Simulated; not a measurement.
# O interstitial in CaO: how the atoms around it move

An O interstitial in CaO, a crystal with space group Fm3̄m: charge state −2, in a supercell of 55 atoms whose total spin moment was set to 2 μB. The atoms were relaxed with r²SCAN.

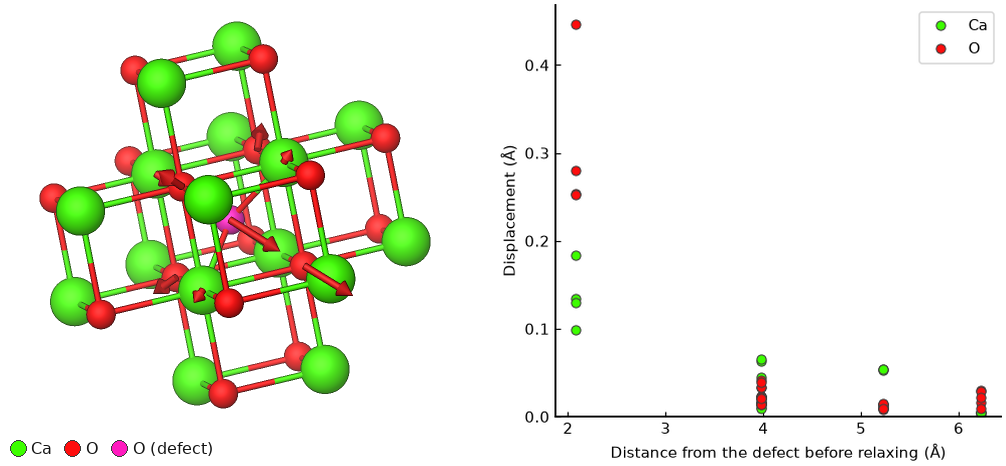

Left: the surroundings of the defect before relaxing, with arrows 3 times as long as the displacements. Right: how far each other atom moves.

The nearest neighbours of the O atom are four O and four Ca. Some of them move toward it and others away: O from 2.08 Å to 2.04–2.55 Å; Ca from 2.08 Å to 2.09–2.37 Å. O itself leaves the site's centre by 0.48 Å. The largest displacement of another atom is 0.45 Å; beyond 5.1 Å, half the shortest distance between a defect and its periodic image, no atom moves by more than 0.06 Å.

The run (relaxation of atoms, r2SCAN, spin-polarised, Ca27O28, 55 atoms, charge -2, k-mesh 1×1×1, cutoff 500 eV) took 6.7 min on 4 threads of Arm Neoverse V1, shared host.
